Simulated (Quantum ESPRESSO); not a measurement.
# NaI (Fm-3m): modes at Γ and the response to a field, part 2 of 2

Which modes does NaI (Fm-3m) have at the zone centre?

Quantum ESPRESSO 7.5; DFT LDA, scalar-relativistic, plane waves, PseudoDojo norm-conserving pseudopotentials.

So far. Step 2 (A first look): A gap of 3.3 eV opens on this mesh, so the crystal is taken as an insulator; the start stands at -1.6 GPa. Step 4 (Ground state): The cell stands at -0.0030 GPa, close enough for phonons. The relaxed cell has a = 6.263 Å (conventional setting).

## (5) Linear response at Γ

At q = 0 one unit cell holds all displacements; symmetry groups them into irreducible representations that are solved one by one. The response to a field gives ε∞ and the Born charges, which polar modes need.

ph.in reads:

```
phonons
&INPUTPH
  prefix = 'x'
  outdir = './tmp'
  fildyn = 'g.dyn'
  tr2_ph = 1.0d-18
  epsil  = .true.
/
0.000000000000 0.000000000000 0.000000000000
```

On the command line:

```sh
> OMP_NUM_THREADS=1 mpirun -n 4 ph.x -nk 4 -in ph.in > ph.out
```

The program printed:

```text
[banners, grids, parts of the stress and lines that vanish by symmetry left out]
[banner, memory and clock lines left out]
Program PHONON v.7.5

     ./tmp/x.save/

     IMPORTANT: XC functional enforced from input :
     Exchange-correlation= PW
                           (   1   4   0   0   0   0   0)
     Any further DFT definition will be discarded
     Please, verify this is what you really want

     G-vector sticks info

     Reading collected, re-writing distributed wavefunctions in ./tmp/

     Number and degeneracy of irreps per q-point
       N         xq(1)         xq(2)         xq(3)   N irreps
       1   0.000000000   0.000000000   0.000000000       2
        3   3

     Calculation of q =    0.0000000   0.0000000   0.0000000

     phonons

     bravais-lattice index     =            0
     lattice parameter (alat)  =       8.3690  a.u.
     unit-cell volume          =     414.4786 (a.u.)^3
     number of atoms/cell      =            2
     number of atomic types    =            2
     kinetic-energy cut-off    =      88.0000  Ry
     charge density cut-off    =     352.0000  Ry
     convergence threshold     =      1.0E-18
     beta                      =       0.7000
     number of iterations used =            4
     Exchange-correlation= PW
                           (   1   4   0   0   0   0   0)

     celldm(1)=    8.36898  celldm(2)=    0.00000  celldm(3)=    0.00000
     celldm(4)=    0.00000  celldm(5)=    0.00000  celldm(6)=    0.00000

     crystal axes: (cart. coord. in units of alat)
               a(1) = (  0.0000  0.7071  0.7071 )
               a(2) = (  0.7071  0.0000  0.7071 )
               a(3) = (  0.7071  0.7071  0.0000 )

     reciprocal axes: (cart. coord. in units 2 pi/alat)
               b(1) = ( -0.7071  0.7071  0.7071 )
               b(2) = (  0.7071 -0.7071  0.7071 )
               b(3) = (  0.7071  0.7071 -0.7071 )

     Atoms inside the unit cell:

     Cartesian axes

     site n.  atom      mass           positions (alat units)
        1  Na     22.9898   tau(    1) = (    0.00000    0.00000    0.00000  )
        2  I     126.9045   tau(    2) = (    0.70711    0.70711    0.70711  )

     Computing dynamical matrix for
                    q = (   0.0000000   0.0000000   0.0000000 )

     49 Sym.Ops. (with q -> -q+G )

     G cutoff =  624.4931  (  45911 G-vectors)     FFT grid: ( 50, 50, 50)
     number of k points=    16
                       cart. coord. in units 2pi/alat
        k(    1) = (   0.0000000   0.0000000   0.0000000), wk =   0.0092593
        k(    2) = (   0.1178511   0.1178511  -0.1178511), wk =   0.0740741
        k(    3) = (   0.2357023   0.2357023  -0.2357023), wk =   0.0740741
        [... further k-points left out ...]

     PseudoPot. # 1 for Na read from file:
     ./pseudo/Na.upf
     Pseudo is Norm-conserving, Zval =  9.0
     Using radial grid of 1968 points,  4 beta functions with:
                l(1) =   0
                l(2) =   0
                l(3) =   1
                l(4) =   1

     PseudoPot. # 2 for I  read from file:
     ./pseudo/I.upf
     Pseudo is Norm-conserving + core correction, Zval =  7.0
     Using radial grid of 1182 points,  6 beta functions with:
                l(1) =   0
                l(2) =   0
                l(3) =   1
                l(4) =   1
                l(5) =   2
                l(6) =   2

     Mode symmetry, O_h (m-3m)  point group:

     Electric field:
     Dielectric constant
     Born effective charges as d Force / d E

     Atomic displacements:
     There are    2 irreducible representations

     Representation     1      3 modes -  To be done

     Representation     2      3 modes -  To be done

     Alpha used in Ewald sum =   2.8000

     Electric Fields Calculation

      iter #   1   av.it.:   6.7
      thresh= 1.000E-02 alpha_mix =  0.700 |ddv_scf|^2 =  1.530E-07

      iter #   2   av.it.:  12.1
      thresh= 3.911E-05 alpha_mix =  0.700 |ddv_scf|^2 =  1.519E-08

      iter #   3   av.it.:  12.0
      thresh= 1.233E-05 alpha_mix =  0.700 |ddv_scf|^2 =  5.323E-11

      iter #   4   av.it.:  12.3
      thresh= 7.296E-07 alpha_mix =  0.700 |ddv_scf|^2 =  3.606E-13

      iter #   5   av.it.:  12.6
      thresh= 6.005E-08 alpha_mix =  0.700 |ddv_scf|^2 =  1.573E-15

      iter #   6   av.it.:  12.5
      thresh= 3.966E-09 alpha_mix =  0.700 |ddv_scf|^2 =  1.300E-17

      iter #   7   av.it.:  13.4
      thresh= 3.605E-10 alpha_mix =  0.700 |ddv_scf|^2 =  7.700E-20

     End of electric fields calculation

          Dielectric constant in cartesian axis

          (       3.670238135      -0.000000000       0.000000000 )
          (      -0.000000000       3.670238135      -0.000000000 )
          (       0.000000000      -0.000000000       3.670238135 )

          Effective charges (d Force / dE) in cartesian axis without acoustic sum rule applied (asr)

           atom    1  Na    Mean Z*:        1.16737
      Ex  (        1.16737       -0.00000       -0.00000 )
      Ey  (       -0.00000        1.16737        0.00000 )
      Ez  (       -0.00000        0.00000        1.16737 )
           atom    2  I     Mean Z*:       -1.17944
      Ex  (       -1.17944        0.00000        0.00000 )
      Ey  (        0.00000       -1.17944        0.00000 )
      Ez  (        0.00000        0.00000       -1.17944 )

          Effective charges Sum: Mean:       -0.01207
             -0.01207        0.00000        0.00000
             -0.00000       -0.01207        0.00000
              0.00000        0.00000       -0.01207

          Effective charges (d Force / dE) in cartesian axis with asr applied:
           atom    1  Na    Mean Z*:        1.17341
      E*x (        1.17341       -0.00000       -0.00000 )
      E*y (       -0.00000        1.17341       -0.00000 )
      E*z (       -0.00000       -0.00000        1.17341 )
           atom    2  I     Mean Z*:       -1.17341
      E*x (       -1.17341        0.00000        0.00000 )
      E*y (        0.00000       -1.17341        0.00000 )
      E*z (        0.00000        0.00000       -1.17341 )

     Representation #   1 modes #   1   2   3

     Self-consistent Calculation

      iter #   1   av.it.:   5.6
      thresh= 1.000E-02 alpha_mix =  0.700 |ddv_scf|^2 =  3.847E-08

      iter #   2   av.it.:  12.6
      thresh= 1.961E-05 alpha_mix =  0.700 |ddv_scf|^2 =  3.065E-09

      iter #   3   av.it.:  12.4
      thresh= 5.536E-06 alpha_mix =  0.700 |ddv_scf|^2 =  3.067E-11

      iter #   4   av.it.:  12.6
      thresh= 5.538E-07 alpha_mix =  0.700 |ddv_scf|^2 =  4.381E-14

      iter #   5   av.it.:  13.2
      thresh= 2.093E-08 alpha_mix =  0.700 |ddv_scf|^2 =  1.303E-15

      iter #   6   av.it.:  12.9
      thresh= 3.610E-09 alpha_mix =  0.700 |ddv_scf|^2 =  8.857E-18

      iter #   7   av.it.:  13.3
      thresh= 2.976E-10 alpha_mix =  0.700 |ddv_scf|^2 =  4.990E-20

     End of self-consistent calculation

     Convergence has been achieved

     Representation #   2 modes #   4   5   6

     Self-consistent Calculation

      iter #   1   av.it.:   7.9
      thresh= 1.000E-02 alpha_mix =  0.700 |ddv_scf|^2 =  6.003E-07

      iter #   2   av.it.:  13.5
      thresh= 7.748E-05 alpha_mix =  0.700 |ddv_scf|^2 =  7.507E-09

      iter #   3   av.it.:  13.2
      thresh= 8.664E-06 alpha_mix =  0.700 |ddv_scf|^2 =  5.663E-10

      iter #   4   av.it.:  12.7
      thresh= 2.380E-06 alpha_mix =  0.700 |ddv_scf|^2 =  2.442E-12

      iter #   5   av.it.:  13.6
      thresh= 1.563E-07 alpha_mix =  0.700 |ddv_scf|^2 =  2.167E-14

      iter #   6   av.it.:  13.3
      thresh= 1.472E-08 alpha_mix =  0.700 |ddv_scf|^2 =  7.184E-17

      iter #   7   av.it.:  13.5
      thresh= 8.476E-10 alpha_mix =  0.700 |ddv_scf|^2 =  3.482E-18

      iter #   8   av.it.:  13.7
      thresh= 1.866E-10 alpha_mix =  0.700 |ddv_scf|^2 =  8.649E-21

     End of self-consistent calculation

     Convergence has been achieved

     Number of q in the star =    1
     List of q in the star:
          1   0.000000000   0.000000000   0.000000000

          Dielectric constant in cartesian axis

          (       3.670238135      -0.000000000       0.000000000 )
          (      -0.000000000       3.670238135      -0.000000000 )
          (       0.000000000      -0.000000000       3.670238135 )

          Effective charges (d Force / dE) in cartesian axis without acoustic sum rule applied (asr)

           atom    1  Na    Mean Z*:        1.16737
      Ex  (        1.16737       -0.00000       -0.00000 )
      Ey  (       -0.00000        1.16737        0.00000 )
      Ez  (       -0.00000        0.00000        1.16737 )
           atom    2  I     Mean Z*:       -1.17944
      Ex  (       -1.17944        0.00000        0.00000 )
      Ey  (        0.00000       -1.17944        0.00000 )
      Ez  (        0.00000        0.00000       -1.17944 )

          Effective charges Sum: Mean:       -0.01207
             -0.01207        0.00000        0.00000
             -0.00000       -0.01207        0.00000
              0.00000        0.00000       -0.01207

          Effective charges (d Force / dE) in cartesian axis with asr applied:
           atom    1  Na    Mean Z*:        1.17341
      E*x (        1.17341       -0.00000       -0.00000 )
      E*y (       -0.00000        1.17341       -0.00000 )
      E*z (       -0.00000       -0.00000        1.17341 )
           atom    2  I     Mean Z*:       -1.17341
      E*x (       -1.17341        0.00000        0.00000 )
      E*y (        0.00000       -1.17341        0.00000 )
      E*z (        0.00000        0.00000       -1.17341 )

     Diagonalizing the dynamical matrix

     q = (    0.000000000   0.000000000   0.000000000 )

 **************************************************************************
     freq (    1) =       0.111132 [THz] =       3.706971 [cm-1]
     freq (    2) =       0.111132 [THz] =       3.706971 [cm-1]
     freq (    3) =       0.111132 [THz] =       3.706971 [cm-1]
     freq (    4) =       3.911723 [THz] =     130.481041 [cm-1]
     freq (    5) =       3.911723 [THz] =     130.481041 [cm-1]
     freq (    6) =       3.911723 [THz] =     130.481041 [cm-1]
 **************************************************************************

     Mode symmetry, O_h (m-3m)  point group:

     freq (   1-   3) =          3.7  [cm-1]   --> T_1u G_15  G_4- I
     freq (   4-   6) =        130.5  [cm-1]   --> T_1u G_15  G_4- I
```

Run time: 85 s. Hardware: 4 MPI ranks of Intel Xeon at 2.70GHz, shared host; 5.6 min of CPU time.

This step gave:

- miss of the charge sum rule: 0.01207 e
- largest acoustic frequency at the zone centre before the sum rule: 3.71 cm⁻¹
- highest optical zone-centre mode (no LO-TO term): 130.5 cm⁻¹
- lowest optical zone-centre mode: 130.5 cm⁻¹
- mean high-frequency dielectric constant: 3.670
- largest Born charge in size (third of the trace): 1.179 e

Born charge (rows field, columns displacement), before the sum rule (e), principal values of the symmetric part by kind of site:

| atom | atoms with these values | low | middle | high | mean |
| --- | --- | --- | --- | --- | --- |
| Na1 | 1 | 1.17 | 1.17 | 1.17 | 1.17 |
| I2 | 1 | -1.18 | -1.18 | -1.18 | -1.18 |

In full for I2:

```
-1.18  0.00  0.00
 0.00 -1.18  0.00
 0.00  0.00 -1.18
```

High-frequency dielectric tensor:

```
3.67 0.00 0.00
0.00 3.67 0.00
0.00 0.00 3.67
```

The acoustic modes at Γ come out as far as 3.7 cm⁻¹ from zero, where they should vanish, a small numerical error; the Born charges miss their sum rule by 0.012 e, which is good.

## (6) Zone-centre analysis

A rigid shift of the crystal must cost nothing, but grids and finite bases break this; the acoustic sum rule is imposed before the matrix is diagonalised again. With Born charges the intensities follow, and the static dielectric tensor.

dynmat.in reads:

```
&INPUT
  fildyn = 'g.dyn'
  asr    = 'simple'
  fileig = 'dynmat.eig'
  lperm  = .true.
/
```

On the command line:

```sh
> dynmat.x -in dynmat.in > dynmat.out
```

The program printed:

```text
[banner, memory and clock lines left out]
Program DYNMAT v.7.5

     Reading Dynamical Matrix from file g.dyn
     ...Force constants read
     ...epsilon and Z* read
     A direction for q was not specified:TO-LO splitting will be absent

     Polarizability (A^3 units)
     multiply by 0.529078 for Clausius-Mossotti correction
        13.051056   -0.000000    0.000000
        -0.000000   13.051056   -0.000000
         0.000000   -0.000000   13.051056

     IR activities are in (D/A)^2/amu units

# mode   [cm-1]    [THz]      IR
    1     -0.00   -0.0000    0.0000
    2     -0.00   -0.0000    0.0000
    3     -0.00   -0.0000    0.0000
    4    130.19    3.9030    1.6321
    5    130.19    3.9030    1.6321
    6    130.19    3.9030    1.6321

Electronic dielectric permittivity tensor (relative, adimensional)
         3.670238   -0.000000    0.000000
        -0.000000    3.670238   -0.000000
         0.000000   -0.000000    3.670238

 ... with zone-center polar mode contributions
         7.014029    0.000000    0.000000
         0.000000    7.014029    0.000000
         0.000000    0.000000    7.014029
```

Elapsed: 0.68 s, on 1 thread.

This step gave:

```yaml
highest_optical_zone_centre_mode_no_lo_to_term: 130.2 cm⁻¹
lowest_optical_zone_centre_mode: 130.2 cm⁻¹
mean_static_dielectric_constant: 7.014
```

Unit eigenvectors of the mass-weighted matrix after the sum rule; no LO-TO term. The modes at Γ (shares of kinetic energy by element, %):

| mode | frequency (cm⁻¹) | symmetry | Na % | I % |
| --- | --- | --- | --- | --- |
| 1 | 0.0 | acoustic | 15 | 85 |
| 2 | 0.0 | acoustic | 15 | 85 |
| 3 | 0.0 | acoustic | 15 | 85 |
| 4 | 130.2 | T1u | 85 | 15 |
| 5 | 130.2 | T1u | 85 | 15 |
| 6 | 130.2 | T1u | 85 | 15 |

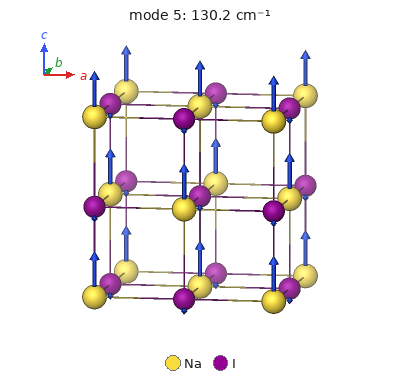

Displacement patterns of mode 5 at Γ; arrows are exaggerated. Some periodic images of atoms are drawn too.

Degenerate modes summed, no LO-TO term. Infrared lines, with heights relative to the strongest:

| position (cm⁻¹) | lines merged | label | IR intensity, relative |
| --- | --- | --- | --- |
| 130 | 3 | T1u | 100 |

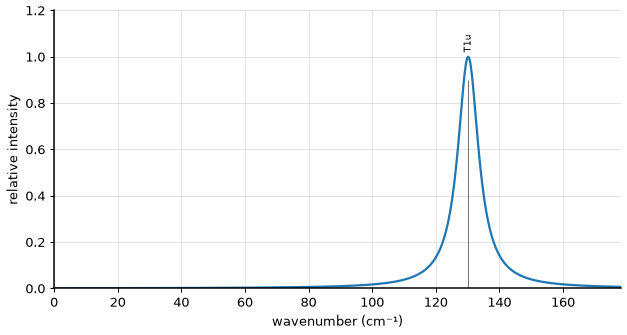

The infrared spectrum, broadened with Lorentzians of width 8 cm⁻¹; bars mark the lines.

Static dielectric tensor (ions relaxed, fixed cell):

```
7.01 0.00 0.00
0.00 7.01 0.00
0.00 0.00 7.01
```

The rule moves no optical mode by more than 0.3 cm⁻¹.

## (7) Modes along a direction of q (1 0 0)

A longitudinal polar mode sets up a macroscopic field that stiffens it; the term hangs on the direction from which q goes to zero.

dynmat.in reads:

```
&INPUT
  fildyn = 'g.dyn'
  asr    = 'simple'
  fileig = 'dynmat.eig'
  q(1)   = 1.0
  q(2)   = 0.0
  q(3)   = 0.0
/
```

On the command line:

```sh
> dynmat.x -in dynmat.in > dynmat.out
```

The program printed:

```text
[banner, memory and clock lines left out]
Program DYNMAT v.7.5

     Reading Dynamical Matrix from file g.dyn
     ...Force constants read
     ...epsilon and Z* read

     Polarizability (A^3 units)
     multiply by 0.529078 for Clausius-Mossotti correction
        13.051056   -0.000000    0.000000
        -0.000000   13.051056   -0.000000
         0.000000   -0.000000   13.051056

     IR activities are in (D/A)^2/amu units

# mode   [cm-1]    [THz]      IR
    1     -0.00   -0.0000    0.0000
    2     -0.00   -0.0000    0.0000
    3     -0.00   -0.0000    0.0000
    4    130.19    3.9030    1.6321
    5    130.19    3.9030    1.6321
    6    179.97    5.3955    1.6321
```

Elapsed: 0.65 s, on 1 thread.

Numbers from this step:

- highest mode moved by the LO-TO term: 180.0 cm⁻¹

Zone-centre frequencies as printed; negative means imaginary. Modes:

| mode | frequency (cm⁻¹) |
| --- | --- |
| 1 | 0 |
| 2 | 0 |
| 3 | 0 |
| 4 | 130.2 |
| 5 | 130.2 |
| 6 | 180 |

The field moves one mode, from 130 to 180 cm⁻¹; the others stay.

## (8) Results

```json
{"space group after relaxation": "Fm-3m", "volume per atom": "30.7 Å³", "gap on the k-mesh": "3.61 eV", "highest optical zone-centre mode (no LO-TO term)": "130.2 cm⁻¹", "highest mode moved by the LO-TO term": "180.0 cm⁻¹", "mean high-frequency dielectric constant": "3.67", "largest Born charge in size (third of the trace)": "1.18 e", "mean static dielectric constant": "7.01", "imaginary optical modes at the zone centre (no q mesh in this session)": "none"}
```

In words: At the LDA level the optical modes of NaI (Fm-3m) at the zone centre (no LO-TO term) lie at 130 cm⁻¹. Along the directions run, the highest mode that the macroscopic field moves lies at 180 cm⁻¹. Lattice motion raises the mean dielectric constant from 3.670 to 7.014. The Born charge of I is -1.179 e against a formal charge of -1, somewhat above it. The Lyddane-Sachs-Teller relation holds: (ωLO/ωTO)² is 1.91 and ε₀/ε∞ is 1.91. Left out of this account: PBE with PseudoDojo NC, since it is gradient-corrected and no frozen-mode check or second program bears its response out; PBEsol with PseudoDojo NC, since it is gradient-corrected and no frozen-mode check or second program bears its response out. What is said of the levels holds for those shown. These are harmonic frequencies at zero temperature: anharmonic shifts and linewidths and thermal expansion are left out. Spin-orbit coupling is left out, which can matter for the heavy elements here.

[Host names and launcher messages were left out of these logs when they were recorded.]

[Logs are printed without paths, hosts, clocks, repeated set-up lines and the standing remarks that a program may print on its own settings, such as how far it seeks lower states.]

[Hosts, paths, dates, database ids (printed as entryN), source tags and the programs' standing remarks are cut or masked in the printed files.]
